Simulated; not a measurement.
**Magnetic state of EuGe3Pt from several starts**

Aim: find out whether EuGe3Pt carries moments, and which collinear order costs least.

Main program and level: unnamed code; PBEsol; plane-wave spin-polarised DFT, collinear, default PAW files, self-consistent single point.

In doubt: couplings from runs with rigid moments are approximate, which bears on exchange couplings and what follows from them.

## Step 1: Starting point

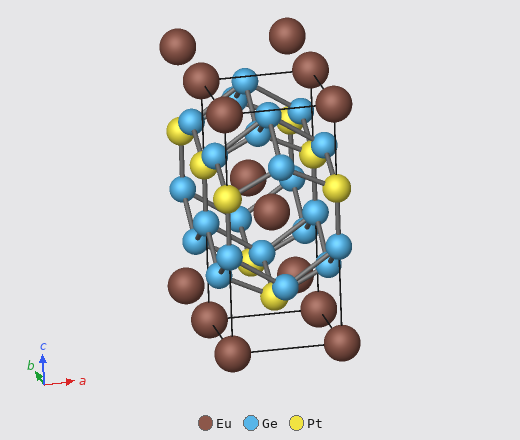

Start, viewed slightly off an axis; europium brown, germanium blue, platinum yellow. 1×2×1 cells are drawn. This picture shows the conventional cell, with its axes. Some periodic images of atoms are drawn too.

## Step 2: Start 1: ferro +

The first start has every moment pointing the same way.

File input.yaml:

```yaml
crystal:
  lattice:
    - [-2.23165, 2.23165, 5.03125]
    - [2.23165, -2.23165, 5.03125]
    - [2.23165, 2.23165, -5.03125]
  atoms:
    - { symbol: Eu, position: [0.0, 0.0, 0.0], spin: 7.0 }
    - { symbol: Ge, position: [0.4045, 0.4045, 0.0] }
    - { symbol: Ge, position: [0.75688, 0.25688, 0.5] }
    - { symbol: Ge, position: [0.25688, 0.75688, 0.5] }
    - { symbol: Pt, position: [0.64751, 0.64751, 0.0] }
magnetization:
  spin_polarized: true
kpoints:
  mp_grid: { grid: [10, 10, 10] }
hamiltonian:
  xc: pbesol
scf:
  occupations: { method: fermi_dirac, width: 0.15 }
checkpoint:
  write: ground.run
  compress: false
  write_wavefunctions: false
  write_every: 100000
```

Run with:

```sh
> dft run input.yaml --threads 4 --pin off --max-ram 8192MiB --backend cpu --events-out ev --progress --plain --runs-dir out
```

Numbers of over 12 decimals in the logs are rounded to 6 here.

What it wrote:

```text
band count auto-derived: 52 (N_el = 77.0; filled up to band 39; 51 by the electrons, moments and atoms)
Engine: dft, aarch64-unknown-linux-gnu
Pseudopotentials: kind: paw
Pseudopotential: Eu, paw, valence charge 17, recommended cutoff 420 eV (normal), Eu.paw
Pseudopotential: Ge, paw, valence charge 14, recommended cutoff 420 eV (normal), Ge.paw
Pseudopotential: Pt, paw, valence charge 18, recommended cutoff 420 eV (normal), Pt.paw
Functional definition: PBEsol
  exchange = pbesol_x
  correlation = pbesol_c
Crystal: 5 atoms, lattice volume = 100.228 Å³
Basis set: ecut = 420 eV, 1977 PW (Γ)
Bands: 52, of which v1, the nominal top of the filled ones, is band 39 counted from 1 (38 counted from 0)
Symmetry: 8 space group operations
Space group: I4mm (ITA 107), of the structure as read, at distance tolerance 4.6e-5 Å
Magnetic group: BNS 107.227 (UNI 887), of the structure as read, at distance tolerance 4.6e-5 Å
k-points: 102 of 1000 (time reversal used)
Non-local potential: Eu, projectors of the file, l = 0: 3, l = 1: 2, l = 2: 2, l = 3: 3
Non-local potential: Ge, projectors of the file, l = 0: 2, l = 1: 2, l = 2: 3, l = 3: 1
Non-local potential: Pt, projectors of the file, l = 0: 3, l = 1: 2, l = 2: 2, l = 3: 1
PAW form: soft (Blöchl's): semilocal exchange-correlation on the pseudo side does not see the compensation charge
PAW frozen core: Eu, regenerated for the run's functional, and the local potential with it (the file was generated under x = pbe(κ = 0.804, μ = 0.219515), c = pbe(β = 0.066725))
PAW frozen core: Ge, regenerated for the run's functional, and the local potential with it (the file was generated under x = pbe(κ = 0.804, μ = 0.219515), c = pbe(β = 0.066725))
PAW frozen core: Pt, regenerated for the run's functional, and the local potential with it (the file was generated under x = pbe(κ = 0.804, μ = 0.219515), c = pbe(β = 0.066725))
PAW one-centre angular grid: Eu, 590 points (default); XC on 64 Gauss nodes
PAW one-centre angular grid: Ge, 590 points (default); XC on 64 Gauss nodes
PAW one-centre angular grid: Pt, 590 points (default); XC on 64 Gauss nodes
Initial density: superposition of atomic densities (chi_scale 0.1, normalization cell)
Starting moments: Σ|m| = 7 μB on 1 of 5 sites
Initial wavefunctions: pseudopotential atomic-orbital guess
Functional: x = pbesol(κ = 0.804, μ = 0.123457), c = pbesol(β = 0.046)
SCF iter   1: F=—  HF=-33812.566865 eV  |F-HF|=—  |Δ(HF+E_count)|=         —  Δρ=3.93e-2 (↑3.93e-2 ↓3.23e-2)  dr2=5.12e0  dr2_m=3.01e-1  M=6.617 μB ∫|m|=6.831 μB  β_m=0.30  ethr=3.10e-3  ⟨swp⟩=6.5  Hψ=36041  notcnv=0  defer=1
Mixer restart at iter 1: flushing history
preconditioner: auto → Kerker (q_TF=auto, 2.611 Å⁻¹)  [metal: Δε(μ)=0.004 eV  Ē_g=18.020 eV  σ=0.150 eV  W_gap=0.01  n_scr=32 (ndim 8)  ℏωp=30.4 eV  f_vac=0.000  D(μ)=3.92/eV (n_scr^D=32)]
spin=Collinear: Kerker preconditioning applied to the charge; magnetization (m = ρ↑ − ρ↓) channel mixes plain (no charge-response kernel on spin).
SCF iter   2: F=—  HF=-33812.122791 eV  |F-HF|=—  |Δ(HF+E_count)|=   4.44e-1  Δρ=2.16e-2 (↑2.16e-2 ↓1.73e-2)  dr2=9.63e-1  dr2_m=1.28e-1  M=6.591 μB ∫|m|=6.795 μB  β_m=0.42  ethr=3.10e-3  ⟨swp⟩=2.0  Hψ=16619  notcnv=0  defer=252
SCF iter   3: F=—  HF=-33812.212120 eV  |F-HF|=—  |Δ(HF+E_count)|=   8.93e-2  Δρ=1.09e-2 (↑1.09e-2 ↓6.76e-3)  dr2=1.21e-1  dr2_m=3.59e-2  M=6.612 μB ∫|m|=6.810 μB  β_m=0.71  ethr=1.25e-3  ⟨swp⟩=2.0  Hψ=16116  notcnv=0  defer=252
SCF iter   4: F=—  HF=-33812.413855 eV  |F-HF|=—  |Δ(HF+E_count)|=   2.02e-1  Δρ=2.08e-3 (↑2.08e-3 ↓1.41e-3)  dr2=1.38e-2  dr2_m=4.43e-4  M=6.677 μB ∫|m|=6.870 μB  β_m=0.71  ethr=1.57e-4  ⟨swp⟩=2.5  Hψ=21710  notcnv=0  defer=196
SCF iter   5: F=—  HF=-33812.426664 eV  |F-HF|=—  |Δ(HF+E_count)|=   1.28e-2  Δρ=4.25e-3 (↑4.25e-3 ↓9.69e-4)  dr2=3.41e-2  dr2_m=2.93e-3  M=6.718 μB ∫|m|=6.909 μB  β_m=0.85  ethr=1.79e-5  ⟨swp⟩=2.0  Hψ=19686  notcnv=0  defer=196
SCF iter   6: F=—  HF=-33812.441305 eV  |F-HF|=—  |Δ(HF+E_count)|=   1.46e-2  Δρ=1.04e-3 (↑1.04e-3 ↓7.55e-4)  dr2=5.31e-3  dr2_m=1.59e-4  M=6.754 μB ∫|m|=6.941 μB  β_m=0.90  ethr=1.79e-5  ⟨swp⟩=2.1  Hψ=20202  notcnv=0  defer=200
SCF iter   7: F=—  HF=-33812.441962 eV  |F-HF|=—  |Δ(HF+E_count)|=   6.57e-4  Δρ=4.28e-4 (↑4.28e-4 ↓3.42e-4)  dr2=9.71e-4  dr2_m=2.64e-5  M=6.742 μB ∫|m|=6.931 μB  β_m=0.87  ethr=6.89e-6  ⟨swp⟩=2.0  Hψ=19785  notcnv=0  defer=197
SCF iter   8: F=—  HF=-33812.441726 eV  |F-HF|=—  |Δ(HF+E_count)|=   2.36e-4  Δρ=1.64e-4 (↑1.49e-4 ↓1.64e-4)  dr2=8.34e-5  dr2_m=5.08e-7  M=6.738 μB ∫|m|=6.926 μB  β_m=0.78  ethr=1.26e-6  ⟨swp⟩=2.0  Hψ=17552  notcnv=0  defer=199
SCF iter   9: F=—  HF=-33812.441655 eV  |F-HF|=—  |Δ(HF+E_count)|=   7.11e-5  Δρ=7.67e-5 (↑7.67e-5 ↓5.29e-5)  dr2=1.70e-5  dr2_m=6.55e-7  M=6.736 μB ∫|m|=6.925 μB  β_m=0.89  ethr=1.08e-7  ⟨swp⟩=2.0  Hψ=17432  notcnv=0  defer=199
SCF iter  10: F=—  HF=-33812.441661 eV  |F-HF|=—  |Δ(HF+E_count)|=   5.55e-6  Δρ=2.22e-5 (↑2.22e-5 ↓1.20e-5)  dr2=1.59e-6  dr2_m=9.16e-8  M=6.736 μB ∫|m|=6.924 μB  β_m=0.94  ethr=2.21e-8  ⟨swp⟩=2.0  Hψ=17778  notcnv=0  defer=199
SCF iter  11: F=—  HF=-33812.441661 eV  |F-HF|=—  |Δ(HF+E_count)|=   2.01e-7  Δρ=8.17e-6 (↑8.17e-6 ↓4.52e-6)  dr2=1.81e-7  dr2_m=1.30e-8  M=6.736 μB ∫|m|=6.924 μB  β_m=0.97  ethr=2.06e-9  ⟨swp⟩=2.0  Hψ=16463  notcnv=0  defer=199
SCF iter  12: F=—  HF=-33812.441661 eV  |F-HF|=—  |Δ(HF+E_count)|=   4.96e-9  Δρ=3.39e-6 (↑3.39e-6 ↓1.14e-6)  dr2=1.54e-8  dr2_m=2.61e-9  M=6.736 μB ∫|m|=6.924 μB  β_m=0.94  ethr=2.35e-10  ⟨swp⟩=2.0  Hψ=17974  notcnv=0  defer=199
SCF iter  13: F=-33812.441661 eV  HF=-33812.441661 eV  |F-HF|=1.71e-8  |Δ(HF+E_count)|=   1.49e-8  Δρ=3.66e-6 (↑3.66e-6 ↓7.67e-7)  dr2=1.51e-8  dr2_m=3.06e-9  M=6.736 μB ∫|m|=6.924 μB  ethr=2.00e-11  ⟨swp⟩=1.9  Hψ=30271  notcnv=0
SCF 1 converged in 13 iterations: F = -33812.441661 eV  dr2 = 1.51e-8
  greatest PAW one-centre occupation: 1.000 electrons in one spin orbital (limit 2), on the Pt atom at site 4 (counted from 0), in its partial waves of l = 0
SCF converged after 13 iterations
Magnetization: 6.7357 μB (41.8679 up, 35.1321 down)
Absolute magnetization: 6.9239 μB (∫|ρ↑−ρ↓|, with the PAW one-centre terms)
Spin contamination: 0.1411 ħ² per cell (⟨S²⟩ above its minimum at these occupations)
Per-site moments (μB) at R_I (Å): [(6.699571, 1.360874), (-0.011181, 1.008681), (-0.014059, 1.026407), (-0.014059, 1.026407), (-0.018366, 1.008681)]
Free energy (F): -33812.441661 eV
Harris-Foulkes:  -33812.441661 eV  (|F-HF|=1.71e-8)
Internal energy: -33812.216251 eV  (E = F + TS)
E sigma→0 (E₀):  -33812.328956 eV
Entropy (-TS):   -0.225410 eV (-45.082 meV/atom)
Fermi energy:    13.753557 eV
--- Per-component energies (eV) ---
  E_band       = -514.617086
  E_kinetic    = 1329.105384
  E_local      = -10365.942094  (includes V_loc(G=0)·N_el)
  E_nonlocal   = 1928.850752
  E_hartree    = 4371.685618
  E_xc         = -665.649859
  E_vxc        = -704.739277  (∫ρ·V_xc dr)
  E_paw        = -21534.991465  (= ΣΔE_a)
  E_vpaw       = -1445.259352  (= ΣTr[D̂ρ^β])
  E_aug_tail   = 0.001114  (compensation charges beyond the density's cutoff)
  E_ewald      = -8878.903322
  E_core_change = 3.627621  (= ΣΔE_core)
  E_smearing   = -0.225410  (= −TS)
  E_closure    = 0.000000  (closes the sum)
  Σ components = -33812.441661   (vs F -33812.441661, Δ=0.00e0)
```

Elapsed: 37 s, on 4 threads of Arm Neoverse V2, shared host; peak memory 0.96 GiB; 2.4 min of CPU time.

The column dr2 measures how far the density is from self-consistency, as an energy; F and HF (Harris–Foulkes) agree once it is small.

Site moment by atom:

| atom | site moment (μB) |
| --- | --- |
| Eu1 | 6.70 |
| Ge2 | -0.01 |
| Ge3 | -0.01 |
| Ge4 | -0.01 |
| Pt5 | -0.02 |

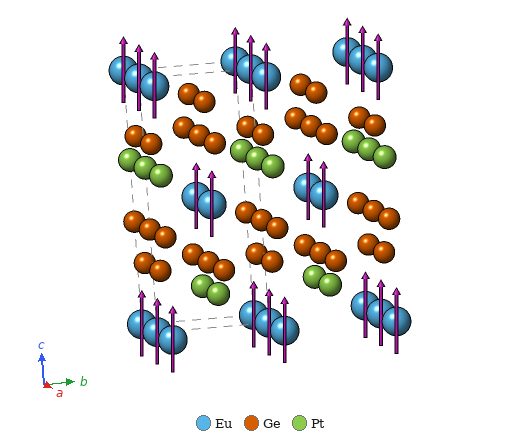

Site moment as arrows, the longest 6.70 μB. Up and down stand for the sign. Arrows give size and sign along the axis of quantisation, drawn up and down the page. 2×2×1 conventional cells are drawn. Some periodic images of atoms are drawn too.

The run ends ferromagnetic, with moments up to 6.70 μB.

## Step 3: Order 2, typed as antiferro q=(0,0,1/2) +−

Wavevectors q are in fractions of the reciprocal vectors of the first cell as typed.

Now an order with opposed moments, at the same cutoff and smearing.

The cell is doubled to 10 atoms to hold this order.

input.yaml, the sections that differ from step 2:

```yaml
crystal:
  lattice:
    - [-2.23165, 2.23165, 5.03125]
    - [2.23165, -2.23165, 5.03125]
    - [4.4633, 4.4633, -10.0625]
  atoms:
    - { symbol: Eu, position: [0.0, 0.0, 0.0], spin: 7.0 }
    - { symbol: Eu, position: [0.0, 0.0, 0.5], spin: -7.0 }
    - { symbol: Ge, position: [0.4045, 0.4045, 0.0] }
    - { symbol: Ge, position: [0.4045, 0.4045, 0.5] }
    - { symbol: Ge, position: [0.75688, 0.25688, 0.25] }
    - { symbol: Ge, position: [0.75688, 0.25688, 0.75] }
    - { symbol: Ge, position: [0.25688, 0.75688, 0.25] }
    - { symbol: Ge, position: [0.25688, 0.75688, 0.75] }
    - { symbol: Pt, position: [0.64751, 0.64751, 0.0] }
    - { symbol: Pt, position: [0.64751, 0.64751, 0.5] }
kpoints:
  mp_grid: { grid: [10, 10, 5] }
# magnetization, hamiltonian, scf, checkpoint: as in step 2
```

What it wrote:

```text
[...]
Crystal: 10 atoms, lattice volume = 200.456 Å³
Basis set: ecut = 420 eV, 3927 PW (Γ)
Bands: 103, of which v1, the nominal top of the filled ones, is band 77 counted from 1 (76 counted from 0)
Symmetry: 4 space group operations
[...]
k-points: 93 of 500 (time reversal used)
[...]
Starting moments: Σ|m| = 14 μB on 2 of 10 sites
Starting magnetic order: antiferromagnet; a translation exchanges its spin sublattices: spin-degenerate at every k-point
[...]
SCF iter   1: F=—  HF=-67625.134489 eV  |F-HF|=—  |Δ(HF+E_count)|=         —  Δρ=3.59e-2 (↑3.59e-2 ↓3.59e-2)  dr2=1.02e1  dr2_m=5.99e-1  M=0.000 μB ∫|m|=13.588 μB  β_m=0.30  ethr=3.10e-3  ⟨swp⟩=5.9  Hψ=32835  notcnv=0  defer=21
[...]
SCF iter  13: F=-67624.882057 eV  HF=-67624.882057 eV  |F-HF|=5.77e-8  |Δ(HF+E_count)|=   1.66e-8  Δρ=3.49e-6 (↑3.49e-6 ↓3.49e-6)  dr2=5.37e-8  dr2_m=1.10e-8  M=0.000 μB ∫|m|=13.808 μB  ethr=7.65e-12  ⟨swp⟩=2.0  Hψ=27359  notcnv=0
SCF 1 converged in 13 iterations: F = -67624.882057 eV  dr2 = 5.37e-8
[...]
SCF converged after 13 iterations
Magnetization: 0.0000 μB (77.0000 up, 77.0000 down)
Absolute magnetization: 13.8112 μB (∫|ρ↑−ρ↓|, with the PAW one-centre terms)
[...]
Per-site moments (μB) at R_I (Å): [(6.706030, 1.360874), (-6.706030, 1.360874), (0.0010467, 1.008681), (-0.0010467, 1.008681), (-1.1160353989499693e-16, 1.026407), (-1.878696837209138e-16, 1.026407), (-2.7283374349453337e-17, 1.026407), (-2.4147095375682324e-16, 1.026407), (-0.00490038, 1.008681), (0.00490038, 1.008681)]
Free energy (F): -67624.882057 eV
[...]
Internal energy: -67624.432009 eV  (E = F + TS)
E sigma→0 (E₀):  -67624.657033 eV
Entropy (-TS):   -0.450048 eV (-45.005 meV/atom)
Fermi energy:    13.759144 eV
[...]
```

Wall time 89 s (4 threads); peak memory 2.3 GiB; 5.7 min of CPU time.

Site moment by atom:

| atom | site moment (μB) |
| --- | --- |
| Eu1 | 6.71 |
| Eu2 | -6.71 |
| Ge3 | 0.00 |
| Ge4 | 0.00 |
| Ge5 | 0.00 |
| Ge6 | 0.00 |
| Ge7 | 0.00 |
| Ge8 | 0.00 |
| Pt9 | 0.00 |
| Pt10 | 0.00 |

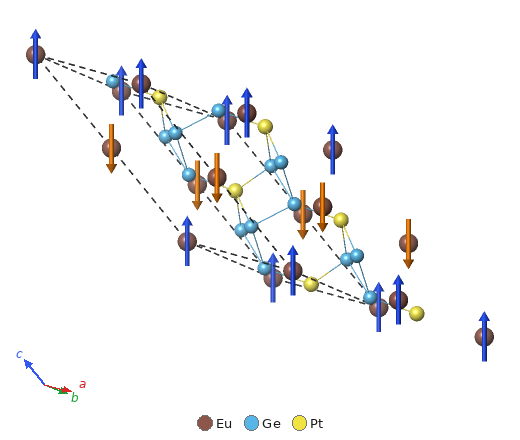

Site moment as arrows, the longest 6.71 μB. Up and down stand for the sign. Arrows give size and sign along the axis of quantisation, drawn up and down the page. The two directions have two colours. 2×1×1 cells are drawn. Some periodic images of atoms are drawn too.

The run ends antiferromagnetic, with moments up to 6.71 μB, 0.126 meV an atom above the first run in free energy.

## Step 4: Order 3, typed as antiferro q=(0,1/2,0) +−

A self-consistent run from these starting moments shows which magnetic state they lead to.

This order needs a doubled cell of 10 atoms.

This run holds the same structure in another cell (b 5.939 → 11.878 Å, c 11.878 → 5.939 Å).

input.yaml, the sections that differ from step 3:

```yaml
crystal:
  lattice:
    - [-2.23165, 2.23165, 5.03125]
    - [4.4633, -4.4633, 10.0625]
    - [2.23165, 2.23165, -5.03125]
  atoms:
    - { symbol: Eu, position: [0.0, 0.0, 0.0], spin: 7.0 }
    - { symbol: Eu, position: [0.0, 0.5, 0.0], spin: -7.0 }
    - { symbol: Ge, position: [0.4045, 0.20225, 0.0] }
    - { symbol: Ge, position: [0.4045, 0.70225, 0.0] }
    - { symbol: Ge, position: [0.75688, 0.12844, 0.5] }
    - { symbol: Ge, position: [0.75688, 0.62844, 0.5] }
    - { symbol: Ge, position: [0.25688, 0.37844, 0.5] }
    - { symbol: Ge, position: [0.25688, 0.87844, 0.5] }
    - { symbol: Pt, position: [0.64751, 0.323755, 0.0] }
    - { symbol: Pt, position: [0.64751, 0.823755, 0.0] }
kpoints:
  mp_grid: { grid: [10, 5, 10] }
# magnetization, hamiltonian, scf, checkpoint: as in step 3
```

What it wrote:

```text
[...]
Crystal: 10 atoms, lattice volume = 200.456 Å³
Basis set: ecut = 420 eV, 3921 PW (Γ)
Bands: 103, of which v1, the nominal top of the filled ones, is band 77 counted from 1 (76 counted from 0)
Symmetry: 2 space group operations
[...]
k-points: 141 of 500 (time reversal used)
[...]
Starting moments: Σ|m| = 14 μB on 2 of 10 sites
[...]
Free energy (F): -67624.885144 eV
[...]
Internal energy: -67624.435455 eV  (E = F + TS)
E sigma→0 (E₀):  -67624.660299 eV
Entropy (-TS):   -0.449689 eV (-44.969 meV/atom)
Fermi energy:    13.757950 eV
[...]
[key lines of the parts left out:]
SCF converged after 13 iterations
Magnetization: 0.0000 μB (77.0000 up, 77.0000 down)
```

It took 2.5 min on 4 threads; peak memory 3.2 GiB; 9.7 min of CPU time.

Site moment by atom:

| atom | site moment (μB) |
| --- | --- |
| Eu1 | 6.71 |
| Eu2 | -6.71 |
| Ge3 | 0.00 |
| Ge4 | 0.00 |
| Ge5 | 0.00 |
| Ge6 | 0.00 |
| Ge7 | 0.00 |
| Ge8 | 0.00 |
| Pt9 | 0.00 |
| Pt10 | 0.00 |

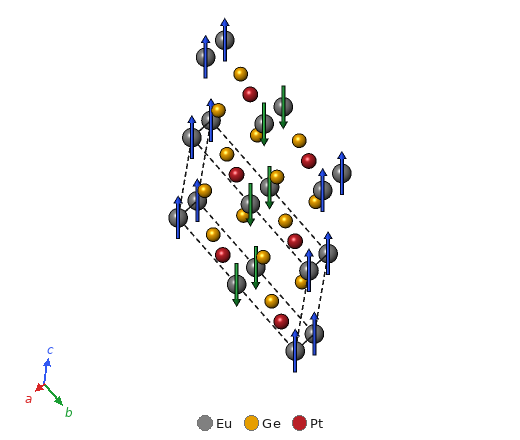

Site moment as arrows, the longest 6.71 μB. Up and down stand for the sign. Arrows give size and sign along the axis of quantisation, drawn up and down the page. The two directions have two colours. 1×1×2 cells are drawn. Some periodic images of atoms are drawn too.

The run ends antiferromagnetic, with moments up to 6.71 μB, 0.182 meV an atom below the first run in free energy.

## Step 5: Order 4, typed as antiferro q=(1/2,1/2,1/2) +−

A self-consistent run from these starting moments shows which magnetic state they lead to.

This order needs a doubled cell of 10 atoms.

This run holds the same structure in another cell (a 5.939 → 11.878 Å, b 11.878 → 10.062 Å, c 5.939 → 4.463 Å, α 135.9 → 90.0°, β 135.9 → 67.9°, γ 64.2 → 32.1°).

input.yaml, the sections that differ from step 4:

```yaml
crystal:
  lattice:
    - [-4.4633, 4.4633, 10.0625]
    - [0.0, 0.0, 10.0625]
    - [0.0, 4.4633, 0.0]
  atoms:
    - { symbol: Eu, position: [0.0, 0.0, 0.0], spin: 7.0 }
    - { symbol: Eu, position: [0.5, 0.0, 0.0], spin: -7.0 }
    - { symbol: Ge, position: [0.0, 0.4045, 0.0] }
    - { symbol: Ge, position: [0.5, 0.4045, 0.0] }
    - { symbol: Ge, position: [0.0, 0.25688, 0.5] }
    - { symbol: Ge, position: [0.5, 0.25688, 0.5] }
    - { symbol: Ge, position: [0.5, 0.75688, 0.5] }
    - { symbol: Ge, position: [0.0, 0.75688, 0.5] }
    - { symbol: Pt, position: [0.0, 0.64751, 0.0] }
    - { symbol: Pt, position: [0.5, 0.64751, 0.0] }
kpoints:
  mp_grid: { grid: [5, 10, 10] }
# magnetization, hamiltonian, scf, checkpoint: as in step 4
```

What it wrote:

```text
[...]
Free energy (F): -67624.889983 eV
[...]
Internal energy: -67624.443734 eV  (E = F + TS)
E sigma→0 (E₀):  -67624.666859 eV
Entropy (-TS):   -0.446249 eV (-44.625 meV/atom)
Fermi energy:    13.758027 eV
[...]
[key lines of the parts left out:]
SCF converged after 13 iterations
Magnetization: 0.0000 μB (77.0000 up, 77.0000 down)
```

It took 66 s on 4 threads; peak memory 1.7 GiB.

The run ends antiferromagnetic, with moments up to 6.71 μB, 0.666 meV an atom below the first run in free energy.

## Step 6: Ranking

Lowest of the starts tried; no proof of the ground state. Ranking, by row:

| typed order | final state | order kept | energy over the lowest (meV an atom) | energy (meV a magnetic atom) | largest moment (μB) | net moment (μB a cell) | atoms |
| --- | --- | --- | --- | --- | --- | --- | --- |
| antiferro q=(1/2,1/2,1/2) +- | antiferromagnetic | yes | 0 | 0 | 6.711 | 0 | 10 |
| antiferro q=(0,1/2,0) +- | antiferromagnetic | yes | 0.484 | 2.42 | 6.708 | 0 | 10 |
| ferro + | ferromagnetic | yes | 0.666 | 3.331 | 6.7 | 6.736 | 5 |
| antiferro q=(0,0,1/2) +- | antiferromagnetic | yes | 0.793 | 3.963 | 6.706 | 0 | 10 |

## Step 7: Check by the couplings

Couplings from a run on the lowest state (rigid moments), the nearest shells, then any above a tenth of the largest J:

| pair | distance (Å) | mean J (meV) | range within the shell (meV) |
| --- | --- | --- | --- |
| Eu–Eu | 4.46 | 0.307 | 0 |
| Eu–Eu | 5.94 | 0.00964 | 0 |
| Eu–Eu | 6.31 | -0.0605 | 0 |
| Eu–Eu | 8.67 | -0.0412 | 0 |
| Eu–Eu | 8.93 | -0.00672 | 0 |
| Eu–Eu | 9.98 | -0.0203 | 0 |
| Eu–Eu | 10.06 | 0.112 | 0 |
| Eu–Eu | 10.72 | -0.0565 | 0 |

With E = −Σ J e·e over ordered pairs, summed pair by pair out to 11.01 Å, the orders cost (meV a magnetic atom):

| typed order | self-consistent | from the couplings |
| --- | --- | --- |
| antiferro q=(1/2,1/2,1/2) +- | 0.0 | 0.0 |
| antiferro q=(0,1/2,0) +- | 2.4 | 2.2 |
| ferro + | 3.3 | 2.1 |
| antiferro q=(0,0,1/2) +- | 4.0 | 3.5 |

## Step 8: Results

```yaml
lowest_state_found: antiferromagnetic (typed antiferro q=(1/2,1/2,1/2) +−)
largest_site_moment_in_that_state: 6.71 μB
net_moment_a_cell_in_that_state: 0 μB
next_state: antiferromagnetic, 2.42 meV a magnetic atom higher
```

In words: Of the runs that finished, the antiferromagnetic state from the start «antiferro q=(1/2,1/2,1/2) +−» lies lowest, with moments up to 6.71 μB, 2.4 meV a magnetic atom below the next, another antiferromagnetic state. The moments on Eu change by no more than 1 % between the orders, so they keep their size. The couplings rank the orders otherwise than the self-consistent runs; why was not tested. These are free energies at a smearing of 0.15 eV; extrapolated to zero width the step to the next state is 3.28 meV a magnetic atom.

**Limits.** Only free energies at a smearing of 0.15 eV are compared; with states at the Fermi level the differences shift at zero width. Only 4 distinct end states were reached, which is no proof of the ground state: further patterns and wavevectors are not in the ranking. The cell is a database entry; whether it is the phase that this substance takes at low temperature was not checked, so the results belong to this structure alone. Without a U the 4f levels lie too near the Fermi level, which distorts moments, couplings and any orbital moment. The 4f shell is half filled, so it carries no orbital moment to first order.

[Logs and program files are shortened in this print: banners, set-up blocks, solver, clock and traceback lines can be left out without a mark of their own.]

[Logs are printed without paths, hosts, clocks, repeated set-up lines and the standing remarks that a program may print on its own settings, such as how far it seeks lower states.]

[Hosts, paths, dates, database ids (printed as entryN), source tags and the programs' standing remarks are cut or masked in the printed files.]

[Where a cell is said to come from a database of computed structures, the database is the Materials Project.]
